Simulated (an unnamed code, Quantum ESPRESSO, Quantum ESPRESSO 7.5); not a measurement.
# Band offsets of the AlAs/GaAs(110) superlattice, 5 + 5 layers, a = 5.625 Å

How do the band edges meet in the AlAs/GaAs(110) superlattice, 5 + 5 layers, a = 5.625 Å?

Calculated with Quantum ESPRESSO 7.5; plane-wave DFT, LDA, GBRV ultrasoft pseudopotentials (cross-check by the unnamed code with PAW datasets).

**What experiment says.**

“Band offsets of semiconductor heterostructures: a hybrid density functional study” (2010, arxiv:1007.2635) quotes from earlier work for AlAs/GaAs (heterojunction): valence-band offset (valence top of GaAs over that of AlAs) 0.53 eV.

## 1. Set-up

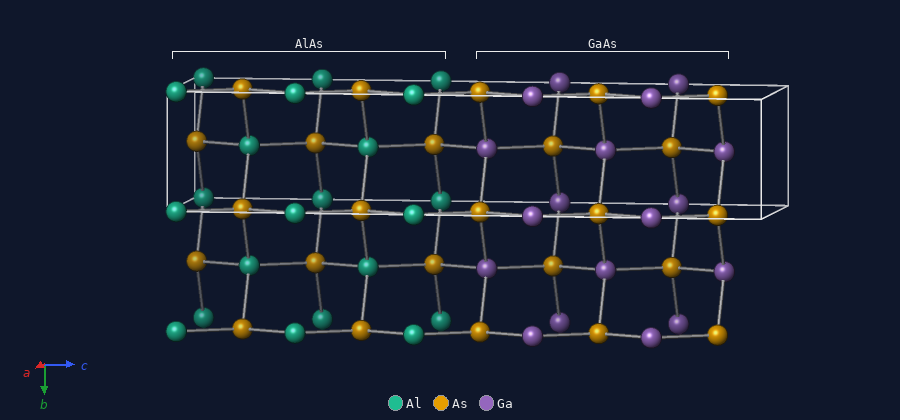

The starting structure, seen from the side, with the c axis across the page (aluminium teal, arsenic orange, gallium purple). 1×2×1 cells are drawn. Some periodic images of atoms are drawn too.

The cell holds 20 atoms: 5 Al, 10 As and 5 Ga. Cell: a = 5.625 Å, b = 3.977 Å, c = 19.887 Å, α = 90.0°, β = 90.0°, γ = 90.0°. Regions: AlAs, 10 atoms (5 Al and 5 As); GaAs, 10 atoms (5 Ga and 5 As). The structure's axis is c.

## 2. The superlattice in the unnamed code, atoms held

The atoms stay on the ideal cubic sites, so that each half of the superlattice is the very crystal whose bulk edges are computed below.

input.yaml reads:

```yaml
crystal:
  lattice:
    - [5.625, 0.0, 0.0]
    - [0.0, 3.9774756442, 0.0]
    - [0.0, 0.0, 19.8873782209]
  atoms:
    - { symbol: Al, position: [0.0, 0.0, 0.0] }
    - { symbol: As, position: [0.25, 0.5, 0.0] }
    - { symbol: Al, position: [0.5, 0.5, 0.1] }
    - { symbol: As, position: [0.75, 0.0, 0.1] }
    - { symbol: Al, position: [0.0, 0.0, 0.2] }
    - { symbol: As, position: [0.25, 0.5, 0.2] }
    - { symbol: Al, position: [0.5, 0.5, 0.3] }
    - { symbol: As, position: [0.75, 0.0, 0.3] }
    - { symbol: Al, position: [0.0, 0.0, 0.4] }
    - { symbol: As, position: [0.25, 0.5, 0.4] }
    - { symbol: Ga, position: [0.5, 0.5, 0.5] }
    - { symbol: As, position: [0.75, 0.0, 0.5] }
    - { symbol: Ga, position: [0.0, 0.0, 0.6] }
    - { symbol: As, position: [0.25, 0.5, 0.6] }
    - { symbol: Ga, position: [0.5, 0.5, 0.7] }
    - { symbol: As, position: [0.75, 0.0, 0.7] }
    - { symbol: Ga, position: [0.0, 0.0, 0.8] }
    - { symbol: As, position: [0.25, 0.5, 0.8] }
    - { symbol: Ga, position: [0.5, 0.5, 0.9] }
    - { symbol: As, position: [0.75, 0.0, 0.9] }
kpoints:
  mp_grid: { grid: [6, 8, 1] }
hamiltonian:
  xc: lda
scf:
  occupations: { method: fermi_dirac, width: 0.02 }
  convergence: { dr2_threshold: 1.0e-08 }
output:
  eigenvalues: true
  write_potential: true
  write_density: true
  volumetric_format: npy
checkpoint:
  write: relax.run
  compress: false
  write_wavefunctions: false
```

Command:

```bash
$ dft run input.yaml --threads 4 --pin off --max-ram 8192MiB --backend cpu --events-out ev --progress --plain --runs-dir out
```

Numbers of over 12 decimals in the logs are rounded to 6 here.

What it wrote:

```text
Engine: dft, x86_64-unknown-linux-gnu
Pseudopotentials: kind: paw
Pseudopotential: Al, paw, valence charge 3, recommended cutoff 420 eV (normal), Al.paw
Pseudopotential: As, paw, valence charge 15, recommended cutoff 420 eV (normal), As.paw
Pseudopotential: Ga, paw, valence charge 13, recommended cutoff 420 eV (normal), Ga.paw
Functional definition: SPW92
  exchange = slater_x
  correlation = pw_c
Crystal: 20 atoms, lattice volume = 444.946 Å³
Basis set: ecut = 420 eV, 8721 PW (Γ)
Bands: 138, of which v1, the nominal top of the filled ones, is band 115 counted from 1 (114 counted from 0)
Symmetry: 4 space group operations
Space group: Pmm2 (ITA 25), of the structure as read, at distance tolerance 7.6e-5 Å
k-points: 20 of 48 (time reversal used)
Non-local potential: Al, projectors of the file, l = 0: 2, l = 1: 2, l = 2: 1
Non-local potential: As, projectors of the file, l = 0: 2, l = 1: 2, l = 2: 3, l = 3: 1
Non-local potential: Ga, projectors of the file, l = 0: 2, l = 1: 2, l = 2: 3, l = 3: 1
PAW form: soft (Blöchl's): semilocal exchange-correlation on the pseudo side does not see the compensation charge
PAW frozen core: Al, regenerated for the run's functional, and the local potential with it (the file was generated under x = pbe(κ = 0.804, μ = 0.219515), c = pbe(β = 0.066725))
PAW frozen core: As, regenerated for the run's functional, and the local potential with it (the file was generated under x = pbe(κ = 0.804, μ = 0.219515), c = pbe(β = 0.066725))
PAW frozen core: Ga, regenerated for the run's functional, and the local potential with it (the file was generated under x = pbe(κ = 0.804, μ = 0.219515), c = pbe(β = 0.066725))
PAW one-centre angular grid: Al, 110 points (default); XC on 64 Gauss nodes
PAW one-centre angular grid: As, 590 points (default); XC on 64 Gauss nodes
PAW one-centre angular grid: Ga, 590 points (default); XC on 64 Gauss nodes
Initial density: superposition of atomic densities (neutral atoms: chi_scale 0, normalization atom), corrected by the library's trained network
Initial wavefunctions: pseudopotential atomic-orbital guess
Functional: x = slater, c = lda
SCF iter   1: F=—  HF=-68843.845425 eV  |F-HF|=—  |Δ(HF+E_count)|=         —  Δρ=4.53e-3  dr2=5.53e-2  ethr=1.77e-3  ⟨swp⟩=6.2  Hψ=10179  notcnv=0  defer=48
preconditioner: auto → Resta (q_TF=auto, 2.444 Å⁻¹)  ε∞=3.6  [insulator: Δε(μ)=0.933 eV  Ē_g=12.440 eV  σ=0.020 eV  W_gap=1.00  n_scr=112 (ndim 8)  ℏωp=20.1 eV  f_vac=0.035  D(μ)=0.00/eV (n_scr^D=0)  ε∞_Penn≈3.6]
SCF iter   2: F=—  HF=-68843.822735 eV  |F-HF|=—  |Δ(HF+E_count)|=   2.27e-2  Δρ=2.55e-3  dr2=1.58e-2  ethr=2.41e-5  ⟨swp⟩=3.0  Hψ=5605  notcnv=0  defer=336
SCF iter   3: F=—  HF=-68843.820884 eV  |F-HF|=—  |Δ(HF+E_count)|=   1.85e-3  Δρ=4.70e-4  dr2=1.05e-3  ethr=6.87e-6  ⟨swp⟩=2.1  Hψ=3042  notcnv=0  defer=336
SCF iter   4: F=—  HF=-68843.820742 eV  |F-HF|=—  |Δ(HF+E_count)|=   1.43e-4  Δρ=1.63e-4  dr2=1.78e-4  ethr=4.58e-7  ⟨swp⟩=2.0  Hψ=4724  notcnv=0  defer=336
SCF iter   5: F=—  HF=-68843.820670 eV  |F-HF|=—  |Δ(HF+E_count)|=   7.13e-5  Δρ=8.04e-5  dr2=2.59e-5  ethr=7.75e-8  ⟨swp⟩=2.0  Hψ=4680  notcnv=0  defer=336
SCF iter   6: F=—  HF=-68843.820679 eV  |F-HF|=—  |Δ(HF+E_count)|=   8.49e-6  Δρ=1.75e-5  dr2=2.07e-6  ethr=1.13e-8  ⟨swp⟩=2.0  Hψ=4669  notcnv=0  defer=336
SCF iter   7: F=—  HF=-68843.820721 eV  |F-HF|=—  |Δ(HF+E_count)|=   4.20e-5  Δρ=5.77e-6  dr2=1.62e-7  ethr=8.99e-10  ⟨swp⟩=2.0  Hψ=4724  notcnv=0  defer=336
SCF iter   8: F=—  HF=-68843.820721 eV  |F-HF|=—  |Δ(HF+E_count)|=   3.78e-8  Δρ=1.88e-6  dr2=1.33e-8  ethr=7.06e-11  ⟨swp⟩=2.0  Hψ=4024  notcnv=0  defer=336
SCF iter   9: F=-68843.820721 eV  HF=-68843.820721 eV  |F-HF|=1.51e-9  |Δ(HF+E_count)|=   1.51e-8  Δρ=6.62e-7  dr2=1.25e-9  ethr=4.35e-12  ⟨swp⟩=9.4  Hψ=11531  notcnv=0
SCF 1 converged in 9 iterations: F = -68843.820721 eV  dr2 = 1.25e-9
  greatest PAW one-centre occupation: 0.999 electrons in one spin orbital (limit 2), on the As atom at site 17 (counted from 0), in its partial waves of l = 2
SCF converged after 9 iterations
Free energy (F): -68843.820721 eV
Harris-Foulkes:  -68843.820721 eV  (|F-HF|=1.51e-9)
Internal energy: -68843.820721 eV  (E = F + TS)
E sigma→0 (E₀):  -68843.820721 eV
Fermi energy:    7.832283 eV
--- Per-component energies (eV) ---
  E_band       = -2970.757004
  E_kinetic    = 1742.638951
  E_local      = -38871.371288  (includes V_loc(G=0)·N_el)
  E_nonlocal   = -4462.777530
  E_hartree    = 19843.843006
  E_xc         = -1333.876722
  E_vxc        = -1240.171996  (∫ρ·V_xc dr)
  E_paw        = -29321.487247  (= ΣΔE_a)
  E_vpaw       = 173.238493  (= ΣTr[D̂ρ^β])
  E_aug_tail   = -0.000462  (compensation charges beyond the density's cutoff)
  E_ewald      = -16470.462713
  E_core_change = 29.673283  (= ΣΔE_core)
  E_smearing   = -0.000000  (= −TS)
  E_closure    = -0.000000  (closes the sum)
  Σ components = -68843.820721   (vs F -68843.820721, Δ=0.00e0)
--- Band table (eV; the first three rows and the last of 20) ---
  k-point 0: bands = [... 111 lower, 7.0993, 7.2175, 7.2327, 7.3533, 8.3112, 8.4637, 9.0283, 9.0382, ... 19 higher]
  k-point 1: bands = [... 111 lower, 6.4267, 6.4402, 6.8815, 7.1722, 8.7881, 9.2383, 9.8580, 9.9729, ... 19 higher]
  k-point 2: bands = [... 111 lower, 5.8592, 5.8728, 5.9980, 6.9914, 9.1583, 9.3735, 9.4115, 9.5571, ... 19 higher]
  k-point 19: bands = [... 111 lower, 6.2044, 6.2058, 6.2175, 6.2205, 8.5566, 8.7473, 10.0012, 10.1982, ... 19 higher]
```

Run time: 34 s. Hardware: 4 threads of AMD EPYC 7R32 (Zen 2), shared host; peak memory 1.9 GiB; 2.2 min of CPU time.

Read from the output:

* free energy: -68843.8207 eV
* Fermi energy: 7.832 eV
* gap by band count: 0.9579 eV
* symmetry operations: 4

## 3. Self-consistent run of bulk AlAs

Each bulk is run alone at the common lattice constant, to place its band edges against its own mean potential.

Level of this step: plane-wave DFT, LDA, GBRV ultrasoft pseudopotentials (Quantum ESPRESSO 7.5).

System of this step: AlAs, zinc blende at a = 5.625 Å. The structure is cubic, space group F-43m (No. 216). The conventional cell has a = 5.625 Å, b = 5.625 Å, c = 5.625 Å, α = 90.00°, β = 90.00°, γ = 90.00°. Al has 4 As at 2.44 Å nearest. Nearest to As lie 4 Al at 2.44 Å. Farther neighbours are not listed.

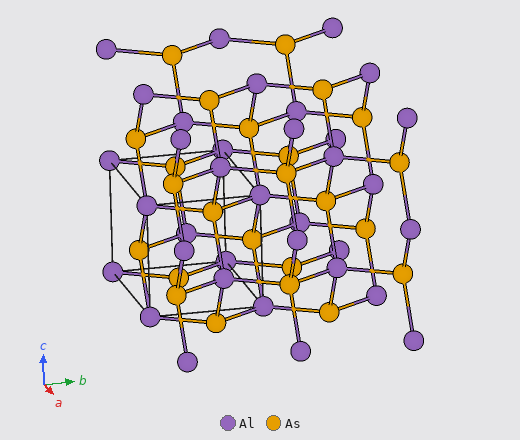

The cell of this step (aluminium purple, arsenic orange). 2×2×2 cells are drawn. Some periodic images of atoms are drawn too.

a.in reads:

```
&control
  prefix = 'a'
  outdir = './out'
  pseudo_dir = './pseudo'
  calculation = 'scf'
  tprnfor = .true.
/
&system
  ibrav = 0
  nat = 4
  ntyp = 2
  ecutwfc = 40
  ecutrho = 200
  occupations = 'smearing'
  smearing = 'fd'
  degauss = 0.002
/
&electrons
  conv_thr = 1e-07
  mixing_beta = 0.5
  electron_maxstep = 120
/
ATOMIC_SPECIES
  Al  26.9815  al_lda_v1.uspp.F.UPF
  As  74.9216  as_lda_v1.uspp.F.UPF
CELL_PARAMETERS angstrom
  5.62500000000000 0.00000000000000 0.00000000000000
  0.00000000000000 3.97747564417433 0.00000000000000
  0.00000000000000 0.00000000000000 3.97747564417433
ATOMIC_POSITIONS crystal
  Al  0.000000000000 0.000000000000 0.000000000000
  As  0.250000000000 0.500000000000 0.000000000000
  Al  0.500000000000 0.500000000000 0.500000000000
  As  0.750000000000 0.000000000000 0.500000000000
K_POINTS automatic
  6 8 8 0 0 0
```

Command:

```bash
$ OMP_NUM_THREADS=1 mpirun -n 4 pw.x -nk 4 -in a.in > a.out
```

What it wrote:

```text
Program PWSCF v.7.5 starts
[citation notice left out]

     Parallel version (MPI & OpenMP), running on       4 processor cores
     Number of MPI processes:                 4
     Threads/MPI process:                     1

     MPI processes distributed on     1 nodes
[...]
Current dimensions of program PWSCF are:
     Max number of different atomic species (ntypx) = 10
     Max number of k-points (npk) =  40000
     Max angular momentum in pseudopotentials (lmaxx) =  4
     Found identity + ( -0.5000 -0.5000 -0.5000) symmetry
     This is a supercell, fractional translations are disabled
     Message from routine setup:
     using ibrav=0 with symmetry is DISCOURAGED, use correct ibrav instead

     K-points division:     npool     =       4
     Subspace diagonalization in iterative solution of the eigenvalue problem:
     a serial algorithm will be used

     G-vector sticks info
     --------------------
     sticks:   dense  smooth     PW     G-vecs:    dense   smooth      PW
     Sum        1267    1021    315                28675    20399    3483

     Using Slab Decomposition

     bravais-lattice index     =            0
     lattice parameter (alat)  =      10.6297  a.u.
     unit-cell volume          =     600.5293 (a.u.)^3
     number of atoms/cell      =            4
     number of atomic types    =            2
     number of electrons       =        16.00
     number of Kohn-Sham states=           12
     kinetic-energy cutoff     =      40.0000  Ry
     charge density cutoff     =     200.0000  Ry
     scf convergence threshold =      1.0E-07
     mixing beta               =       0.5000
     number of iterations used =            8  plain     mixing
     Exchange-correlation= SLA  PZ   NOGX NOGC
                           (   1   1   0   0   0   0   0)

     celldm(1)=  10.629709  celldm(2)=   0.000000  celldm(3)=   0.000000
     celldm(4)=   0.000000  celldm(5)=   0.000000  celldm(6)=   0.000000

     crystal axes: (cart. coord. in units of alat)
               a(1) = (   1.000000   0.000000   0.000000 )
               a(2) = (   0.000000   0.707107   0.000000 )
               a(3) = (   0.000000   0.000000   0.707107 )

     reciprocal axes: (cart. coord. in units 2 pi/alat)
               b(1) = (  1.000000  0.000000  0.000000 )
               b(2) = (  0.000000  1.414214  0.000000 )
               b(3) = (  0.000000  0.000000  1.414214 )

     PseudoPot. # 1 for Al read from file:
     ./pseudo/al_lda_v1.uspp.F.UPF
     Pseudo is Ultrasoft + core correction, Zval =  3.0
     Generated by new atomic code, or converted to UPF format
     Using radial grid of  893 points,  3 beta functions with:
                l(1) =   0
                l(2) =   1
                l(3) =   2
     Q(r) pseudized with  8 coefficients,  rinner =    0.900   0.900   0.900
                                                       0.900   0.900

     PseudoPot. # 2 for As read from file:
     ./pseudo/as_lda_v1.uspp.F.UPF
     Pseudo is Ultrasoft + core correction, Zval =  5.0
     Generated by new atomic code, or converted to UPF format
     Using radial grid of  875 points,  6 beta functions with:
                l(1) =   0
                l(2) =   0
                l(3) =   1
                l(4) =   1
                l(5) =   2
                l(6) =   2
     Q(r) pseudized with  8 coefficients,  rinner =    1.300   1.300   1.300
                                                       1.300   1.300

     atomic species   valence    mass     pseudopotential
     Al                3.00    26.98150     Al( 1.00)
     As                5.00    74.92160     As( 1.00)

      8 Sym. Ops. (no inversion) found

   Cartesian axes

     site n.     atom                  positions (alat units)
         1        Al     tau(   1) = (   0.0000000   0.0000000   0.0000000  )
         2        As     tau(   2) = (   0.2500000   0.3535534   0.0000000  )
         3        Al     tau(   3) = (   0.5000000   0.3535534   0.3535534  )
         4        As     tau(   4) = (   0.7500000   0.0000000   0.3535534  )

     number of k points=    60  Fermi-Dirac smearing, width (Ry)=  0.0020
                       cart. coord. in units 2pi/alat
        k(    1) = (   0.0000000   0.0000000   0.0000000), wk =   0.0052083
        k(    2) = (   0.0000000   0.0000000   0.1767767), wk =   0.0208333
        k(    3) = (   0.0000000   0.0000000   0.3535534), wk =   0.0208333
        k(    4) = (   0.0000000   0.0000000   0.5303301), wk =   0.0208333
        k(    5) = (   0.0000000   0.0000000  -0.7071068), wk =   0.0104167
        k(    6) = (   0.0000000   0.1767767   0.1767767), wk =   0.0208333
        k(    7) = (   0.0000000   0.1767767   0.3535534), wk =   0.0416667
        k(    8) = (   0.0000000   0.1767767   0.5303301), wk =   0.0416667
        k(    9) = (   0.0000000   0.1767767  -0.7071068), wk =   0.0208333
        k(   10) = (   0.0000000   0.3535534   0.3535534), wk =   0.0208333
[...]
k(   60) = (  -0.5000000  -0.7071068  -0.7071068), wk =   0.0052083

     Dense  grid:    28675 G-vectors     FFT dimensions: (  48,  36,  36)

     Smooth grid:    20399 G-vectors     FFT dimensions: (  45,  32,  32)

     Initial potential from superposition of free atoms

     starting charge      15.9952, renormalised to      16.0000
     Starting wfcs are   16 randomized atomic wfcs

     Self-consistent Calculation

     iteration #  1     ecut=    40.00 Ry     beta= 0.50
     Davidson diagonalization with overlap
     ethr =  1.00E-02,  avg # of iterations =  3.2

     Threshold (ethr) on eigenvalues was too large:
     Diagonalizing with lowered threshold

     Davidson diagonalization with overlap
     ethr =  8.37E-04,  avg # of iterations =  1.1

     total energy              =     -93.02197217 Ry
     estimated scf accuracy    <       0.13650830 Ry

     iteration #  2     ecut=    40.00 Ry     beta= 0.50
[...]
total energy              =     -93.03639746 Ry
     estimated scf accuracy    <       0.01188364 Ry

     iteration #  3     ecut=    40.00 Ry     beta= 0.50
[...]
total energy              =     -93.03656189 Ry
     estimated scf accuracy    <       0.00175083 Ry

     iteration #  4     ecut=    40.00 Ry     beta= 0.50
[...]
total energy              =     -93.03670713 Ry
     estimated scf accuracy    <       0.00001406 Ry

     iteration #  5     ecut=    40.00 Ry     beta= 0.50
[...]
total energy              =     -93.03673696 Ry
     estimated scf accuracy    <       0.00000130 Ry

     iteration #  6     ecut=    40.00 Ry     beta= 0.50
[...]
c_bands:  1 eigenvalues not converged
[...]
total energy              =     -93.03673764 Ry
     estimated scf accuracy    <       0.00000016 Ry

     iteration #  7     ecut=    40.00 Ry     beta= 0.50
[...]
End of self-consistent calculation

          k = 0.0000 0.0000 0.0000 (  2541 PWs)   bands (ev):

    -7.2369  -5.2143  -0.7299   2.5722   2.5722   4.8094   4.8095   4.8095
     6.1096   6.7854   6.9935   9.0734

          k = 0.0000 0.0000 0.1768 (  2557 PWs)   bands (ev):

    -7.1320  -5.2084  -0.6488   2.0028   2.6705   3.7815   4.5013   4.7768
     6.4800   7.5435   7.7466   9.0530

          k = 0.0000 0.0000 0.3536 (  2591 PWs)   bands (ev):

    -6.8300  -5.2443  -0.4645   1.2759   2.2997   2.9538   3.7117   4.6414
     6.9352   8.2152   9.2178   9.4753

          k = 0.0000 0.0000 0.5303 (  2581 PWs)   bands (ev):

    -6.3754  -5.4466  -0.2717   1.0425   1.2416   2.7388   3.3835   4.3390
     7.5101   8.4786   9.7256   9.9764

          k = 0.0000 0.0000-0.7071 (  2556 PWs)   bands (ev):

    -5.8633  -5.8632   0.1650   0.1651   1.8411   1.8411   3.8838   3.8839
     8.1431   8.1432  10.5313  10.7153

          k = 0.0000 0.1768 0.1768 (  2581 PWs)   bands (ev):

    -7.0281  -5.1971  -0.5754   2.0271   2.1811   3.3902   4.2918   4.2919
     7.2083   8.1308   8.2392   8.3972

[...]
the Fermi energy is     5.4963 ev

!    total energy              =     -93.03673768 Ry
     estimated scf accuracy    <       0.00000008 Ry
     smearing contrib. (-TS)   =      -0.00000000 Ry
     internal energy E=F+TS    =     -93.03673768 Ry

     The total energy is F=E-TS. E is the sum of the following terms:
     one-electron contribution =       8.37989635 Ry
     hartree contribution      =       3.23118451 Ry
     xc contribution           =     -70.79112838 Ry
     ewald contribution        =     -33.85669016 Ry

     convergence has been achieved in   7 iterations

     Forces acting on atoms (cartesian axes, Ry/au):

     atom    1 type  1   force =     0.00000000    0.00000000    0.00000000
     atom    2 type  2   force =     0.00000487    0.00000000    0.00000000
     atom    3 type  1   force =     0.00000000    0.00000000    0.00000000
     atom    4 type  2   force =    -0.00000487    0.00000000    0.00000000

     Total force =     0.000007     Total SCF correction =     0.000082
     SCF correction compared to forces is large: reduce conv_thr to get better values

[...]
=------------------------------------------------------------------------------=
   JOB DONE.
=------------------------------------------------------------------------------=
```

Read from the output:

```
free energy  : -1265.8293 eV
Fermi energy : 5.496 eV
```

The run needed 7 iterations to bring the estimated error under 1e-07 Ry.

[end of part 1 of 7]

[Logs are printed without paths, hosts, clocks, repeated set-up lines and the standing remarks that a program may print on its own settings, such as how far it seeks lower states.]

[Hosts, paths, dates, database ids (printed as entryN), source tags and the programs' standing remarks are cut or masked in the printed files.]

[Maps of the electrostatic potential energy from the unnamed code leave out the sawtooth potential of an applied field or a dipole correction, so their vacuum need not be flat; planar profiles and work functions include it.]
